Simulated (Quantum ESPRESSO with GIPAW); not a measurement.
**127I and 63Cu NMR of CuI, calculated**

Aim: the magnetic shielding of every site in CuI.

Program: Quantum ESPRESSO with GIPAW 8.0dev (patched build). Level of theory: DFT, PBEsol, plane-wave PAW (pslibrary 1.0.0 recipes), scalar-relativistic, GIPAW; a patched development version of the program. Results are calculated unless marked as measured.

### Step 1. Starting point

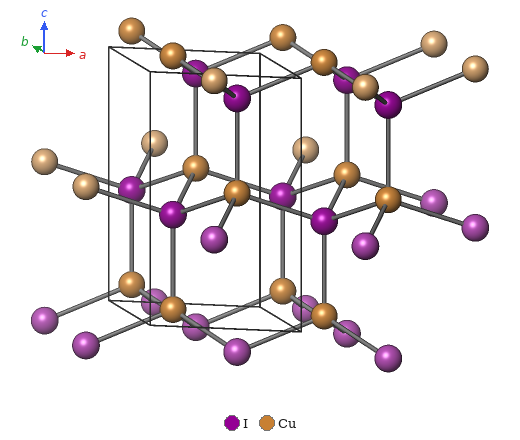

Start, viewed slightly off an axis; iodine purple, copper orange. 2×2×1 cells are drawn. Some periodic images of atoms are drawn too.

The cell is an entry of the Crystallography Open Database; it need not be the form that is stable at ambient conditions.

This structure had its atoms relaxed beforehand (DFT, PBEsol, plane-wave PAW (pslibrary 1.0.0 recipes), Quantum ESPRESSO with GIPAW), starting from the database entry, since shieldings follow bond lengths closely.

### Step 2. Ground state

The shielding is a linear response of the occupied states, which this run provides. It is converged far beyond what an energy needs, since the response uses the wavefunctions themselves. No empty states are asked for: the response is solved without them. The mesh has a spacing of 0.15 Å⁻¹ at most. The PAW files were made with ld1.x from the pslibrary 1.0.0 recipes, with GIPAW reconstruction switched on.

Contents of scf.in:

```
&control
  calculation = 'scf'
  prefix = 'x'
  outdir = './tmp/'
  pseudo_dir = './'
/
&system
  ibrav = 0
  nat = 4
  ntyp = 2
  ecutwfc = 55
  ecutrho = 330
  nbnd = 18
/
&electrons
  conv_thr = 1.0d-10
  mixing_beta = 0.7
  electron_maxstep = 100
/
ATOMIC_SPECIES
  I 126.904 I.pbesol-n-kjpaw_psl.1.0.0-gipaw.UPF
  Cu 63.546 Cu.pbesol-dn-kjpaw_psl.1.0.0-gipaw.UPF
CELL_PARAMETERS angstrom
  4.31000000 0.00000000 0.00000000
  -2.15500000 3.73256949 0.00000000
  0.00000000 0.00000000 7.09000000
ATOMIC_POSITIONS crystal
  I 0.66666667 0.33333333 0.87924262
  I 0.33333333 0.66666667 0.37924262
  Cu 0.66666667 0.33333333 0.50575738
  Cu 0.33333333 0.66666667 0.00575738
K_POINTS automatic
  12 12 6 0 0 0
```

On the command line:

```
$ mpirun -np 4 pw.x -nk 4 -in scf.in > scf.out
```

The program printed:

```text
[...]
as large as its charge; the limit is 4.5
     Functions over the limit replaced by smooth ones with the moment of the charge, as mend_augmentation asks: 1
     This moves results (see INPUT_PW). Waves and levels in the save fit builds from 8.0dev_s219 on
     using ibrav=0 with symmetry is DISCOURAGED, use correct ibrav instead

     bravais-lattice index     =            0
     lattice parameter (alat)  =       8.1447  a.u.
     unit-cell volume          =     769.7116 (a.u.)^3
     number of atoms/cell      =            4
     number of atomic types    =            2
     number of electrons       =        36.00
     number of Kohn-Sham states=           18
     kinetic-energy cutoff     =      55.0000  Ry
     charge density cutoff     =     330.0000  Ry
     scf convergence threshold =      1.0E-10
     mixing beta               =       0.7000
     number of iterations used =            8  plain     mixing
     Exchange-correlation= SLA-PW-PSX-PSC
                           (   1   4  10   8   0   0   0)
[...]
I                 7.00   126.90400     I ( 1.00)
     Cu               11.00    63.54600     Cu( 1.00)

     12 Sym. Ops. (no inversion) found ( 6 have fractional translation)
[...]
number of k points=    76
[...]
Dense  grid:    77927 G-vectors     FFT dimensions: (  48,  48,  80)

     Smooth grid:    42309 G-vectors     FFT dimensions: (  40,  40,  64)

     Initial potential from superposition of free atoms

     starting charge      35.9994, renormalised to      36.0000
     Starting wfcs are   26 randomized atomic wfcs

     Self-consistent Calculation

     iteration #  1     ecut=    55.00 Ry     beta= 0.70
     Davidson diagonalization with overlap
     ethr =  1.00E-02,  avg # of iterations =  1.0

     Threshold (ethr) on eigenvalues was too large:
     Diagonalizing with lowered threshold

     Davidson diagonalization with overlap
     ethr =  2.86E-04,  avg # of iterations =  3.5

     total energy              =   -1166.65695436 Ry
     estimated scf accuracy    <       0.06739299 Ry

     iteration #  2     ecut=    55.00 Ry     beta= 0.70
     Davidson diagonalization with overlap
     ethr =  1.87E-04,  avg # of iterations =  5.2

     total energy              =   -1166.63074173 Ry
     estimated scf accuracy    <       0.46177352 Ry

     iteration #  3     ecut=    55.00 Ry     beta= 0.70
[...]
total energy              =   -1166.69785136 Ry
     estimated scf accuracy    <       0.00196855 Ry

[...]
total energy              =   -1166.70081874 Ry
[...]
iteration # 17     ecut=    55.00 Ry     beta= 0.70
     Davidson diagonalization with overlap
     ethr =  3.39E-13,  avg # of iterations =  2.0

     total energy              =   -1166.70081874 Ry
     estimated scf accuracy    <          1.4E-10 Ry

     iteration # 18     ecut=    55.00 Ry     beta= 0.70
     Davidson diagonalization with overlap
     ethr =  3.39E-13,  avg # of iterations =  2.0

     End of self-consistent calculation
     [one-electron energies left out]

!    total energy              =   -1166.70081874 Ry
     total all-electron energy =    -35068.578473 Ry
     estimated scf accuracy    <          4.0E-12 Ry

     The total energy is the sum of the following terms:
     one-electron contribution =    -139.96753923 Ry
     hartree contribution      =     105.39494817 Ry
     xc contribution           =    -119.72204873 Ry
     ewald contribution        =    -156.20138688 Ry
     one-center paw contrib.   =    -856.20479207 Ry

     convergence has been achieved in  18 iterations
[...]
JOB DONE.
```

It took 68 s on 4 MPI ranks of Arm Neoverse V2, shared host; peak memory 0.75 GiB; 4.5 min of CPU time.

It converged in 18 cycles to an estimated accuracy of 4e-12 Ry, on 76 irreducible k-points.

### Step 3. Shieldings

A uniform field breaks periodicity, so gipaw.x applies it as a wave of small q and takes the limit. It solves for the first-order states, builds the induced current and gets the field at each nucleus by Biot–Savart; the PAW spheres add what the smooth waves miss near the nuclei. pawproj makes the reconstruction use the PAW data sets' own projectors.

Contents of nmr.in:

```
&inputgipaw
  job = 'nmr'
  prefix = 'x'
  tmp_dir = './tmp/'
  restart_mode = 'from_scratch'
  verbosity = 'low'
  q_gipaw = 0.01
  spline_ps = .true.
  conv_threshold = 1.0d-11
  use_nmr_macroscopic_shape = .false.
  pawproj(1) = .true.
  pawproj(2) = .true.
/
```

On the command line:

```
$ mpirun -np 4 gipaw.x -in nmr.in > nmr.out
```

The program printed:

```text
[banner, memory and clock lines left out]
[a note of our patched build left out]

     Parallelizing q-star over 1 images

     IMPORTANT: XC functional enforced from input :
     Exchange-correlation= PBESOL
                           (   1   4  10   8   0   0   0)
     Any further DFT definition will be discarded
     Please, verify this is what you really want

     In I.pbesol-n-kjpaw_psl.1.0.0-gipaw.UPF the largest augmentation function (projectors 1 and 4, L = 1) is 6.5 times
     as large as its charge; the limit is 4.5
     Functions over the limit replaced by smooth ones with the moment of the charge, as in the saved run: 1

[...]
WARNING: some symmetry operations do not permute x, y and z, so the susceptibility and the shape term are
     wrong: all shieldings move alike (in wurtzite BN nosym gave 13 and 6 ppm more at 3 and 6 points an axis).
     Run pw.x with nosym, and raise the mesh until the susceptibility stays

     alpha_pv=     27.9186 eV

     spline_ps is .false., expect some extrapolation errors

     q-space interpolation up to    66.00 Rydberg

     GIPAW job: nmr
     NMR macroscopic correction: no
[...]
Computing the magnetic susceptibility     isolve=0    ethr=  0.1000E-10
     Starting from scratch
     k-point #    1 of    76      pool #  1    cpu time:       0.9
[...]
End of magnetic susceptibility calculation

     f-sum rule (1st term):
           -25.4187          0.0000          0.0000
             0.0000        -25.4187          0.0000
            -0.0000          0.0000        -25.4205

     f-sum rule (2nd term):
            -0.0334          0.0000          0.0000
             0.0000         -0.0334          0.0000
             0.0000          0.0000         -0.0330

     f-sum rule (should be   -25.4506):
           -25.4522          0.0000          0.0000
             0.0000        -25.4522          0.0000
            -0.0000          0.0000        -25.4536

[... susceptibilities left out ...]
     Contributions to the NMR chemical shifts: -------------------------------

     Macroscopic shape contribution in ppm:                    0.00
             0.0000          0.0000          0.0000
             0.0000          0.0000          0.0000
             0.0000          0.0000          0.0000

     Core contribution in ppm:

     Atom  1  I   pos: (  0.500000  0.288675  1.446364)  core sigma:        5695.55
     Atom  2  I   pos: ( -0.000000  0.577350  0.623859)  core sigma:        5695.55
     Atom  3  Cu  pos: (  0.500000  0.288675  0.831977)  core sigma:        2187.60
     Atom  4  Cu  pos: ( -0.000000  0.577350  0.009471)  core sigma:        2187.60

     Bare contribution in ppm:

     Atom  1  I   pos: (  0.500000  0.288675  1.446364)  bare sigma:          42.88
[...]
Atom  2  I   pos: ( -0.000000  0.577350  0.623859)  bare sigma:          42.88
[...]
Atom  3  Cu  pos: (  0.500000  0.288675  0.831977)  bare sigma:           4.47
[...]
Atom  4  Cu  pos: ( -0.000000  0.577350  0.009471)  bare sigma:           4.47
[...]
Diamagnetic contribution in ppm:

     Atom  1  I   pos: (  0.500000  0.288675  1.446364)  dia sigma:          -1.85
[...]
Atom  2  I   pos: ( -0.000000  0.577350  0.623859)  dia sigma:          -1.85
[...]
Atom  3  Cu  pos: (  0.500000  0.288675  0.831977)  dia sigma:         188.67
[...]
Atom  4  Cu  pos: ( -0.000000  0.577350  0.009471)  dia sigma:         188.67
[...]
Paramagnetic contribution in ppm:

     Atom  1  I   pos: (  0.500000  0.288675  1.446364)  para sigma:       -2317.26
[...]
Atom  2  I   pos: ( -0.000000  0.577350  0.623859)  para sigma:       -2317.26
[...]
Atom  3  Cu  pos: (  0.500000  0.288675  0.831977)  para sigma:         657.18
[...]
Atom  4  Cu  pos: ( -0.000000  0.577350  0.009471)  para sigma:         657.18
[...]
Paramagnetic US occ-occ contribution in ppm:

     Atom  1  I   pos: (  0.500000  0.288675  1.446364)  para_oo sigma:           4.21
[...]
Atom  2  I   pos: ( -0.000000  0.577350  0.623859)  para_oo sigma:           4.21
[...]
Atom  3  Cu  pos: (  0.500000  0.288675  0.831977)  para_oo sigma:           0.84
[...]
Atom  4  Cu  pos: ( -0.000000  0.577350  0.009471)  para_oo sigma:           0.84
[...]
Paramagnetic US L_R Q_R contribution in ppm:

     Atom  1  I   pos: (  0.500000  0.288675  1.446364)  para_lq sigma:         937.62
[...]
Atom  2  I   pos: ( -0.000000  0.577350  0.623859)  para_lq sigma:         937.62
[...]
Atom  3  Cu  pos: (  0.500000  0.288675  0.831977)  para_lq sigma:       -2599.86
[...]
Atom  4  Cu  pos: ( -0.000000  0.577350  0.009471)  para_lq sigma:       -2599.86
[...]
Total NMR chemical shifts in ppm: ---------------------------------------
     (adopting the Simpson convention for anisotropy and asymmetry)-----------

     Atom  1  I   pos: (  0.500000  0.288675  1.446364)  Total sigma:        4361.15
          4335.6422          0.0000          0.0000
             0.0000       4335.6422         -0.0000
             0.0000         -0.0000       4412.1767

     I       1    anisotropy:     76.53    eta:    0.0000
[...]
Atom  2  I   pos: ( -0.000000  0.577350  0.623859)  Total sigma:        4361.15
[... its tensor is left out ...]
     Atom  3  Cu  pos: (  0.500000  0.288675  0.831977)  Total sigma:         438.89
           449.2471         -0.0000          0.0000
            -0.0000        449.2471         -0.0000
             0.0000         -0.0000        418.1840

     Cu      3    anisotropy:    -31.06    eta:    0.0000
[...]
Atom  4  Cu  pos: ( -0.000000  0.577350  0.009471)  Total sigma:         438.89
[... its tensor is left out ...]
```

Run time: 12 min. Hardware: 4 MPI ranks; peak memory 0.42 GiB.

The f-sum rule is met to 0.0030 of 25.5 (0.01 %). Converged shieldings require that this miss be small, but a small miss does not prove them. gipaw.x warns that with these symmetry operations the susceptibility and the shape term are unreliable; the other terms are not touched. This build smooths some augmentation functions of the files as it reads them, which, it says, moves results; by how much was not measured here.

From the symmetric part of each tensor, with principal values σ11 ≤ σ22 ≤ σ33: σ_iso is their mean, the span is σ33 − σ11 and the skew 3(σ_iso − σ22)/span. (gipaw.x prints an anisotropy in another convention.)

```csv
site,atom no.,atoms in cell,σ_iso (ppm),span (ppm),skew
I,1,2,4361,77,1.00
Cu,3,2,439,31,-1.00
```

The macroscopic shape term is switched off. For a spherical sample the valence susceptibility of this run would add about 8 ppm to every site, a rough estimate, since the susceptibility converges slowly and lacks part of the PAW terms, above all in hexagonal and trigonal cells. Differences within the crystal don't depend on it, but shieldings of different compounds can't be compared to better than a few ppm without it.

An axis of order three or more runs through I and Cu, so two principal values coincide and the skew is ±1. In this run the largest span among the lighter atoms is that of Cu (site symmetry 3m), with principal values 418, 449 and 449 ppm.

How the isotropic values are made up (ppm). The core part is that of the free atom's core; bare is the current of the smooth valence states; the last two are what the PAW spheres add to the diamagnetic and the paramagnetic current:

```csv
site,core,bare,"reconstruction, dia","reconstruction, para"
I,5695.6,42.9,-1.9,-1375.4
Cu,2187.6,4.5,188.7,-1941.8
```

127I and 63Cu also have a quadrupolar coupling here. It is not given: on PAW files the efg job of this gipaw.x leaves out the augmentation charge of neighbouring atoms and can miss by tens of per cent.

### Step 4. From shieldings to shifts

Covalently bonded atoms count as neighbours within 1.18 times the sum of their radii. Otherwise a cation's neighbours lie within 1.2 times its shortest bond (1.3 for large cations, each anion's radius taken off where they differ), and an anion's are the cations that count it.

```csv
site,atom no.,atoms in cell,surroundings,bonds (Å),σ_iso (ppm)
I,1,2,bound to Cu4,2.646,4361
Cu,3,2,CuI4,2.646,439
```

### Step 5. Summary of results

```
127I shielding without shape term : 4361 ppm
63Cu shielding without shape term : 439 ppm
```

**Reading.** 127I has one site (bound to Cu4), with isotropic shielding 4361 ppm (shape term left out). A shift needs a reference, δ = σ_ref − σ, fixed on measured compounds; for 127I of this kind at this level too few were at hand, or they scattered too widely about a line, so none is given. No sound run at another cutoff or mesh is at hand, so convergence rests on the f-sum rule and on experience with these files. Spin-orbit coupling is missing, which matters for I. The scalar-relativistic files are used with non-relativistic response operators, which weighs most on the heavy atoms' own shieldings. This build of gipaw.x prints that it is not audited and that its numbers are no references by themselves. It also reports spline_ps as false although the input sets it; why was not traced.

[Banner, clock, file and message-heading lines were taken out of the pw.x and gipaw.x logs.]

[Logs are printed without paths, hosts, clocks, repeated set-up lines and the standing remarks that a program may print on its own settings, such as how far it seeks lower states.]

[Hosts, paths, dates, database ids (printed as entryN), source tags and the programs' standing remarks are cut or masked in the printed files.]

[Where no reference line passes its bar on scatter, no shift is given, so a measured shift of this compound may stand uncompared.]
